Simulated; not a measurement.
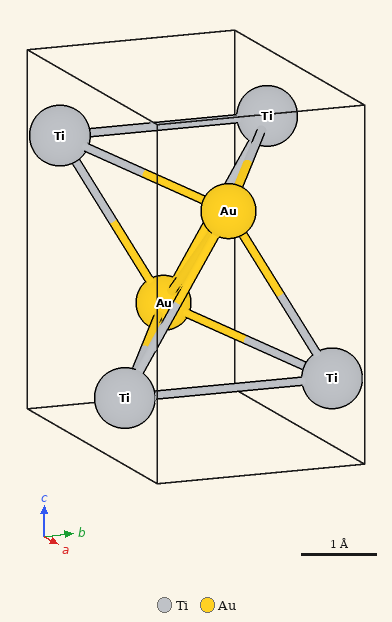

Figure 1. The input geometry (ball-and-stick view of the cell of the calculation, seen slightly off an axis). Near neighbours in the crystal (not all of them lie inside the picture): Ti has 8 Au at 2.83 to 2.92 Å and 4 Ti at 2.96 to 2.99 Å; Au has 4 Au at 2.92 to 2.99 Å and 8 Ti at 2.83 to 2.92 Å.

Single-point calculation of TiAu (part 1 of 3)

- system: TiAu (4 atoms in the cell)
- method: DFT PBE, scalar-relativistic, plane waves, PAW, spin-polarised

The structure derives from a Materials Project entry. Figures and captions count atoms from 1; the log counts them from 0 in places.

Output
```
Engine: dft, x86_64-unknown-linux-gnu
Pseudopotentials: kind: paw
Pseudopotential: Ti, paw, valence charge 12, recommended cutoff 420 eV (normal), Ti.paw
Pseudopotential: Au, paw, valence charge 19, recommended cutoff 420 eV (normal), Au.paw
Functional definition: PBE
  parameter kappa = 0.804
  parameter beta = 0.06672455060314922
  exchange = pbe_x(kappa = kappa, mu = beta*pi^2/3)
  correlation = pbe_c(beta = beta)
Crystal: 4 atoms, lattice volume = 68.487 Å³
Basis set: ecut = 420 eV, 1337 PW (Γ), exchange–correlation on 64×48×72 points (8 copies of the dense FFT grid, shifted against one another)
Bands: 39, of which v1, the nominal top of the filled ones, is band 31 counted from 1 (30 counted from 0)
Symmetry: 4 space group operations
Space group: Pmm2 (ITA 25), of the structure as read, at distance tolerance 4.1e-5 Å
Magnetic group: BNS 51.293 (UNI 391), of the structure as read, at distance tolerance 4.1e-5 Å
k-points: 240 of 1120 (time reversal used)
Non-local potential: Ti, projectors of the file, l = 0: 3, l = 1: 2, l = 2: 3, l = 3: 1
Non-local potential: Au, projectors of the file, l = 0: 3, l = 1: 2, l = 2: 2, l = 3: 1
PAW form: soft (Blöchl's): semilocal exchange-correlation on the pseudo side does not see the compensation charge
PAW one-centre angular grid: Ti, 590 points (default); XC on 64 Gauss nodes
PAW one-centre angular grid: Au, 590 points (default); XC on 64 Gauss nodes
Initial density: superposition of atomic densities (chi_scale 0.1, normalization cell, long waves kept (reshape's long-wave potential 0.01 eV rms))
Starting moments: Σ|m| = 2 μB on 2 of 4 sites
Starting magnetic order: antiferromagnet; an inversion exchanges its spin sublattices: spin-degenerate at every k-point
Initial wavefunctions: pseudopotential atomic-orbital guess
Functional: x = pbe(κ = 0.804, μ = 0.2195149727645171), c = pbe(β = 0.06672455060314922)
```

Run time: the PBE single point behind this (4 atoms in its input) needed 33 s of wall time on 4 threads of AMD EPYC 9R45 (Zen 5), with a peak memory of 1.2 GiB. Command: `dft run input.yaml --threads 4 --pin off --max-ram 10240MiB --backend cpu --events-out ev --progress --plain --runs-dir out`. The host was shared with other jobs. The program was a development build.
